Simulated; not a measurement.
# H_F in CsHgF3 (Pm-3m), charge 0, part 2 of 2

Aim: the structure, spin and electronic states of H_F in CsHgF3 (Pm-3m) with charge 0. The model is a cell of 40 host atoms with 1 F taken out and 1 H put in.

Plane-wave PAW DFT, PBEsol; relaxation and single points of a defect supercell.

So far: The structure; Relaxation, PBEsol.

**2. Relaxation, PBEsol (continued)**

Level of this step: plane-wave PAW DFT, PBEsol; relaxation of all atoms of a defect supercell.

Step by step:

```
step  energy less that of the first step (eV)  largest force component (eV/Å)
   1                                   0.0000                          1.3299
   2                                  -0.4577                          0.7934
   3                                  -0.5095                          0.7976
   4                                  -0.7232                          0.6060
   5                                  -0.9598                          0.7856
   6                                  -1.0619                          0.9296
   7                                  -1.0869                          0.7049
   8                                  -1.1258                          0.3710
   9                                  -1.1345                          0.0370
  10                                  -1.1345                          0.0374
  11                                  -1.1350                          0.0148
```

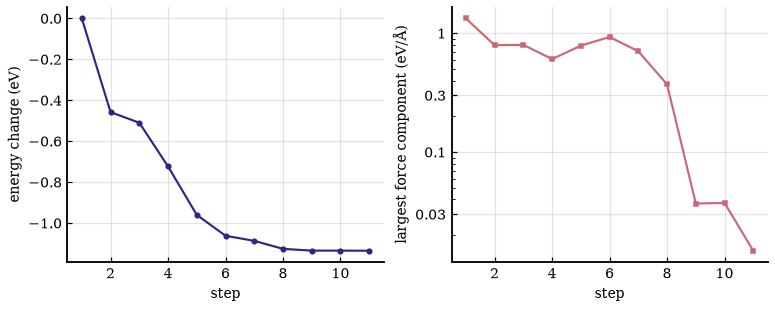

Energy and largest force along the relaxation.

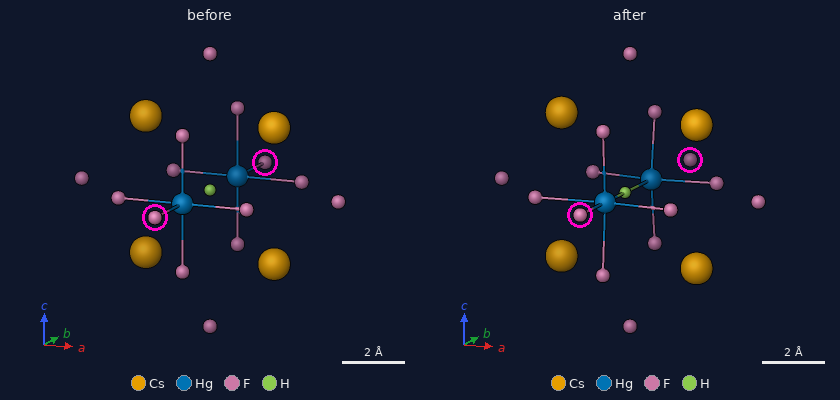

Before and after: the atoms that start within 5 Å of the centre. F5, which moves most, is ringed if it is among them. Bonds to atoms that aren't drawn are left out.

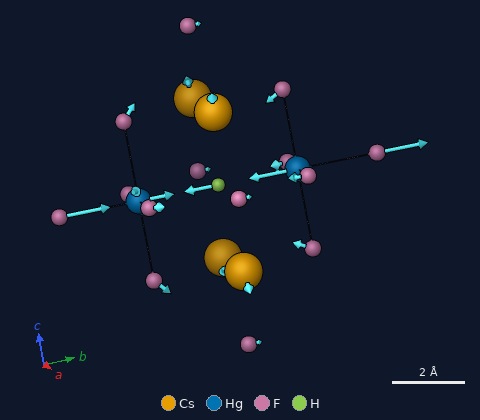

Displacements in the relaxation from the typed sites near the centre, exaggerated, the mean shift taken out; the longest in the cell stands for 0.51 Å.

The atoms that moved most (Å, from the sites as typed, ahead of the random displacement, the mean shift of all atoms taken out):

```
atom      dx      dy     dz  length
  F5   0.000   0.514  0.000   0.514
Hg12   0.000  -0.450  0.000   0.450
 H15   0.000  -0.335  0.000   0.335
 Hg2   0.000   0.298  0.000   0.298
 F13   0.080  -0.153  0.000   0.173
 F14   0.001  -0.152  0.081   0.173
 F33  -0.080  -0.152  0.001   0.172
  F9   0.002   0.114  0.128   0.172
```

Final coordinates:

```xyz
40
Lattice="9.1429 0.0000 0.0000 0.0000 9.1429 0.0000 0.0000 0.0000 9.1429" Properties=species:S:1:pos:R:3 pbc="T T T"
Cs    0.0073    0.0028    0.0153
Hg    2.2748    2.5802    2.2832
F    -0.1382    2.3961    2.2842
F     2.2724    2.3966   -0.1300
F     2.2746    0.5106    2.2831
Cs    0.0074    0.0030    4.5504
Hg    2.2750    2.2975    6.8549
F    -0.0413    2.2718    6.8520
F     2.2769    2.3969    4.6969
F     2.2747   -0.0690    6.8545
Cs   -0.1305    4.5686   -0.1214
Hg    2.2750    6.4041    2.2827
F     0.0695    6.7005    2.2824
F     2.2760    6.7017    0.0784
H     2.2750    4.2332    2.2826
Cs   -0.1310    4.5678    4.6868
Hg    2.2749    6.8567    6.8544
F    -0.0058    6.8704    6.8546
F     2.2741    6.7035    4.4870
F     2.2747    4.6488    6.8536
Cs    4.5426    0.0039    0.0143
Hg    6.8465    2.2970    2.2827
F     4.6883    2.3944    2.2806
F     6.8490    2.2706   -0.0338
F     6.8465   -0.0694    2.2836
Cs    4.5422    0.0034    4.5509
Hg    6.8464    2.2593    6.8541
F     4.5914    2.2719    6.8566
F     6.8439    2.2729    4.5991
F     6.8462   -0.0306    6.8527
Cs    4.6800    4.5675   -0.1215
Hg    6.8465    6.8554    2.2828
F     4.4805    6.7016    2.2837
F     6.8451    6.8718    0.0018
F     6.8454    4.6472    2.2813
Cs    4.6803    4.5674    4.6873
Hg    6.8463    6.8816    6.8543
F     4.5555    6.8702    6.8538
F     6.8467    6.8701    4.5638
F     6.8462    4.6069    6.8550
```

The largest force component ends at 0.0148 eV/Å, within the tolerance of 0.02 eV/Å. The energy fell by 1.13 eV, counted from the randomly displaced start.

Neighbours of H15 at the end:

```
atom  distance (Å)
 Hg2         1.653
Hg12         2.171
  F4         3.032
  F3         3.033
  F9         3.033
 F23         3.034
 F13         3.309
 F14         3.309
 F33         3.310
 F19         3.311
```

**3. Single point**

The relaxed structure is kept and the sampling changed to a 2×2×2 shifted mesh. This run also reports how far each state near the gap is spread.

The sampling is now a 2×2×2 shifted mesh.

Contents of q0.point/input.yaml:

```yaml
crystal:
  checkpoint: "../q0.relax.run"
  host: checkpoint
basis:
  ecutwfc: 420
  xc_grid: 2
hamiltonian:
  xc: pbesol
kpoints:
  mp_grid: { grid: [2, 2, 2], shift: [0.5, 0.5, 0.5] }
scf:
  occupations: { method: fermi_dirac, width: 0.01 }
  max_iter: 60
output:
  forces: true
  eigenvalues: true
  charged_corrections:
    epsilon: 3.33
    static_epsilon: 15.26
    defect_position: [0.25, 0.5, 0.25]
  eigenstates: { localisation: true }
  populations: true
  band_densities: [{ bands: [v1, v1] }, { bands: [c1, c1] }]
  write_density: true
  write_potential: true
  volumetric_format: npy
checkpoint:
  read: "../q0.relax.run"
  write: "../q0.point.run"
  compress: false
  write_wavefunctions: false
  write_every: 100000
```

Command:

```sh
dft run input.yaml --threads 4 --pin off --max-ram 6594MiB --backend cpu --events-out ev --progress --plain --runs-dir out
```

Numbers of over 12 decimals in the logs are rounded to 6 here.

What it wrote:

```text
[...]
crystal.checkpoint: the structure is that of <dir>, a `relax` run, at its step 11: its result, under pbesol at a charge of 0 e; 40 atoms read, 0 with a starting moment; crystal.structure_sha256 for this input is
[...]
Crystal: 40 atoms, lattice volume = 764.283 Å³
Basis set: ecut = 420 eV, 14939 PW (Γ), exchange–correlation on 128×128×128 points (8 copies of the dense FFT grid, shifted against one another)
Bands: 237, of which v1, the nominal top of the filled ones, is band 197 counted from 1 (196 counted from 0)
Symmetry: 1 space group operations
[...]
k-points: 4 of 8 (time reversal used)
[...]
Stability of the state it starts from, as read at its close in the unpolarized treatment: not read negative (Ritz values of 1 − χ₀K, real part plus size of imaginary part, from 1.2 to 1.7, by its mixing steps under no symmetry)
[...]
iter 1 solved again at ethr=4.38e-5 eV; its pass at ethr=3.10e-3 eV (dr2=1.72e-1 eV) is discarded
[...]
SCF iter   9: F=-172468.965839 eV  HF=-172468.965839 eV  |F-HF|=2.08e-8  |Δ(HF+E_count)|=   1.00e-8  Δρ=2.57e-6  dr2=5.06e-8  ethr=2.54e-11  ⟨swp⟩=14.0  Hψ=7597  notcnv=0
SCF 1 converged in 9 iterations: F = -172468.965839 eV  dr2 = 5.06e-8
[...]
SCF converged after 9 iterations
Free energy (F): -172468.965839 eV
[...]
Internal energy: -172468.965839 eV  (E = F + TS)
E sigma→0 (E₀):  -172468.965839 eV
Fermi energy:    6.343871 eV
[...]
--- Forces (eV/Å), atoms counted from 1 ---
  atom   1  Cs     0.03273124     0.03896882     0.03307017
  atom   2  Hg     0.00150562     0.25020063     0.00020121
  [... 1 atom left out ...]
  atom   4  F      0.00026702    -0.07634366    -0.19758464
  [... 4 atoms left out ...]
  atom   9  F      0.00037866    -0.07675037     0.19525008
  [... 2 atoms left out ...]
  atom  12  Hg     0.00327353    -0.08491588     0.00242363
  atom  13  F      0.06199213     0.03324951    -0.00055780
  atom  14  F     -0.00056921     0.03318197     0.06236110
  atom  15  H      0.00019557     0.35409640     0.00080112
  [... 3 atoms left out ...]
  atom  19  F     -0.00011848     0.03248347    -0.06293913
  [... 3 atoms left out ...]
  atom  23  F      0.19615392    -0.07555244    -0.00026466
  [... 9 atoms left out ...]
  atom  33  F     -0.06462615     0.03252936    -0.00010901
  [... 7 atoms left out ...]
  max |Σ_I F_I| component: 2.15e-5 eV/Å
--- Band table (eV) ---
[...]
[... further k-points left out ...]
--- Löwdin populations: 40 sites ---
  site symbol       q [e]
     0     Cs      8.1786
     1     Hg     18.6962
  [... 1 atom left out ...]
     3      F      7.6675
  [... 4 atoms left out ...]
     8      F      7.6675
  [... 2 atoms left out ...]
    11     Hg     18.6564
    12      F      7.6698
    13      F      7.6696
    14      H      1.3253
  [... 3 atoms left out ...]
    18      F      7.6696
  [... 3 atoms left out ...]
    22      F      7.6675
  [... 9 atoms left out ...]
    32      F      7.6697
  [... 7 atoms left out ...]
  spilling = 0.004668 (of n_electrons = 394.000000)
--- Band densities, each state counted as filled ---
  window                                       electrons  max residual (eV)  cut levels
  bands: [v1, v1]                               2.000000             1.0e-9           0
  bands: [c1, c1]                               2.000000             3.7e-5           0
```

Elapsed: 47 s, on 4 threads of Arm Neoverse V2, shared host; peak memory 3.3 GiB.

Under PBEsol at a 2×2×2 shifted mesh the largest force component on this structure is 0.36 eV/Å, so it isn't at rest in these settings.

States next to the filling edge at the first k-point, on the run's own zero (eigenstates.tsv). The participation number counts the atoms that a state is spread over, of 40; bands count from 0.

```
spin  band  energy (eV)  occupation  participation  largest share on  share
both   191        4.322        2.00           22.6               Hg2   0.08
both   192        5.018        2.00           11.1              Hg12   0.15
both   193        5.221        2.00           13.1              Hg37   0.14
both   194        5.242        2.00           16.7              Hg17   0.10
both   195        5.299        2.00           14.6               Hg2   0.17
both   196        5.353        2.00           12.5               Hg7   0.12
both   197        7.335        0.00           22.5              Hg12   0.12
both   198        7.970        0.00           17.8              Hg12   0.16
both   199        8.573        0.00           17.2              Hg17   0.12
both   200        8.947        0.00           20.3              Hg37   0.12
both   201        9.169        0.00           21.2              Hg27   0.11
```

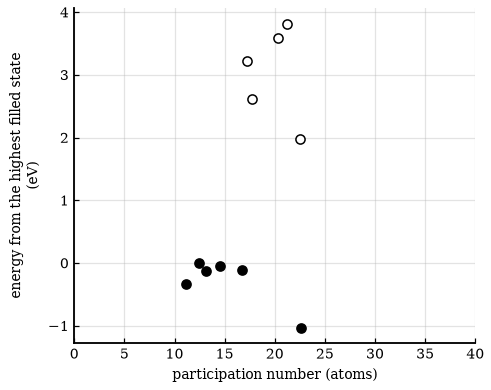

States next to the filling edge at the first k-point: energy against spread. Filled marks are occupied, open marks empty.

Under PBEsol at the first k-point of a 2×2×2 shifted mesh, the highest filled state is spread over 12 of 40 atoms, and the lowest empty one, 1.98 eV above it, is spread over 23 of 40 atoms.

Valence electrons by atom (Löwdin), nearest atoms first, with the excess over far atoms of the same element, which can also hold differences between inequivalent host sites (the log counts sites from 0):

```
atom  distance from the centre (Å)  electrons  excess
 H15                          0.34      1.325       -
Hg12                          1.83     18.656   0.077
 Hg2                          1.99     18.696   0.117
 F33                          3.06      7.670  -0.009
 F19                          3.06      7.670  -0.009
 F14                          3.07      7.670  -0.009
 F13                          3.07      7.670  -0.009
 F23                          3.24      7.668  -0.011
```

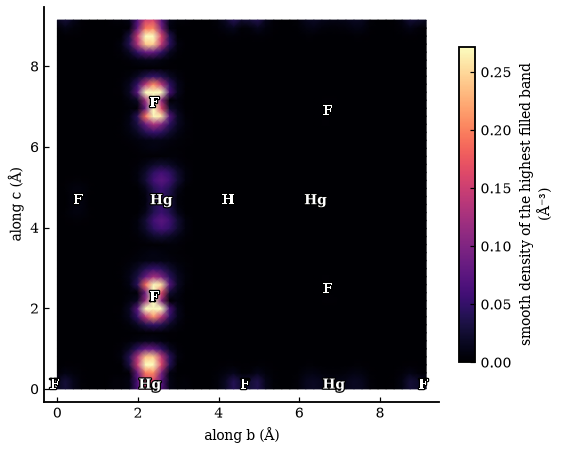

Smooth density of the highest filled band in the bc plane at fractional x = 0.250, through the centre, with atoms of Hg and F and H within 0.45 Å of it.

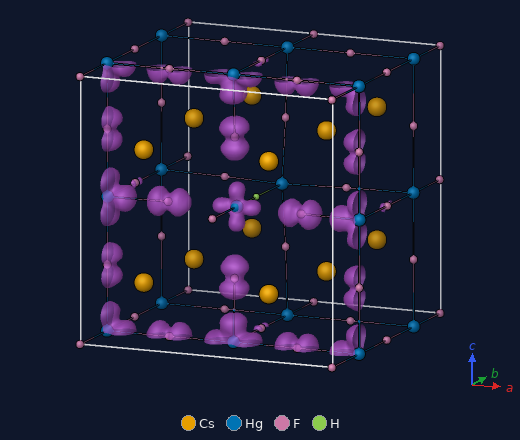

Surface of smooth density of the highest filled band = 0.036 Å⁻³, which holds about 70 % of the integral of its size.

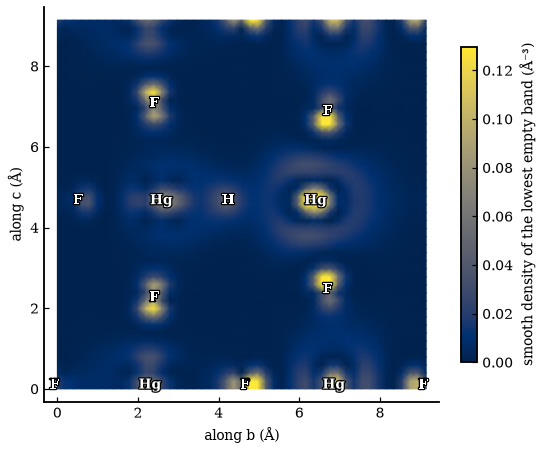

Smooth density of the lowest empty band in the bc plane at fractional x = 0.250, through the centre, with atoms of Hg and F and H within 0.45 Å of it.

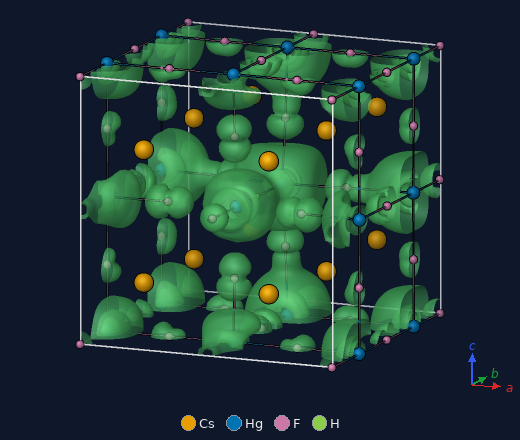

Surface of smooth density of the lowest empty band = 0.0053 Å⁻³, which holds about 70 % of the integral of its size.

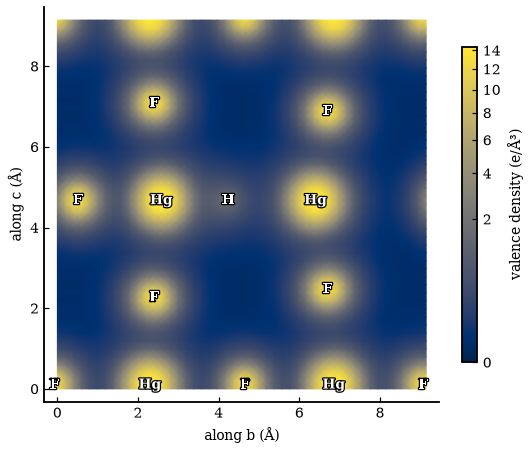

Valence density in the bc plane at fractional x = 0.250, through the centre, with atoms of Hg and F and H within 0.45 Å of it. It is the smooth field of the valence electrons, not physical close to the nuclei. The colour scale is stretched toward low values.

From the caveats of place-levels on the PBEsol run of this state at a 2×2×2 shifted mesh, each cut to its opening words:

- charge 0: its alignment with the host at atomic sites is doubtful: the mean over the far sites moves by +0.0620 eV from their farther parts to their nearer, more than [...]
- charge 0: its displacements don't fall off away from the defect: farther atoms stand 0.062 Å off the host's places

**4. What came out**

| Item | Value |
| --- | --- |
| charge | 0 |
| total moment | none, the run has no spin polarisation |
| energy gained in the first finished relaxation of this state as set up | 1.13 eV, from the randomly displaced start |
| largest displacement from the ideal sites | 0.51 Å |
| neighbours of H15 | Hg 1.65, Hg 2.17, F 3.03, F 3.03, F 3.03, F 3.03 Å |
| move of H15 off its site | 0.34 Å |
| highest filled state at the first k-point | spread over 12 of 40 atoms |
| lowest empty state at the first k-point | 1.98 eV above it, spread over 23 of 40 atoms |

What this shows: At charge 0 the cell relaxes by 1.13 eV from its start (a figure that depends in part on that start) in its first finished relaxation; after the last one (PBEsol) atoms stand up to 0.51 Å from the ideal sites; at the first k-point the highest filled state is spread over 12 of 40 atoms and the lowest empty one lies 1.98 eV above it. place-levels (PBEsol) holds charge 0 at 0 μB, and puts (+1/0) at 0.00 eV (with band filling) and (0/−1) at 0.61 eV (with band filling) above the valence top, with a gap of 0.53 eV. The energy fell by 1.135 eV from the randomly displaced start; against the sites as typed, F5 ends farthest off, by 0.51 Å, once the mean shift is taken out. What this leaves open: PBEsol makes the gap too small and tends to spread out bound carriers; spin–orbit coupling, which can matter with heavy atoms, is left out; force components of up to 0.36 eV/Å remain in a run at the final settings.

[Logs are printed without paths, hosts, clocks, repeated set-up lines and the standing remarks that a program may print on its own settings, such as how far it seeks lower states.]

[Hosts, paths, dates, database ids (printed as entryN), source tags and the programs' standing remarks are cut or masked in the printed files.]

[A defect's name tells the site on which it was built; relaxed atoms can leave that site.]

[For some hosts the program warned that the k-mesh of the response run may be too coarse for force constants and the static dielectric constant; such warnings are not shown here.]
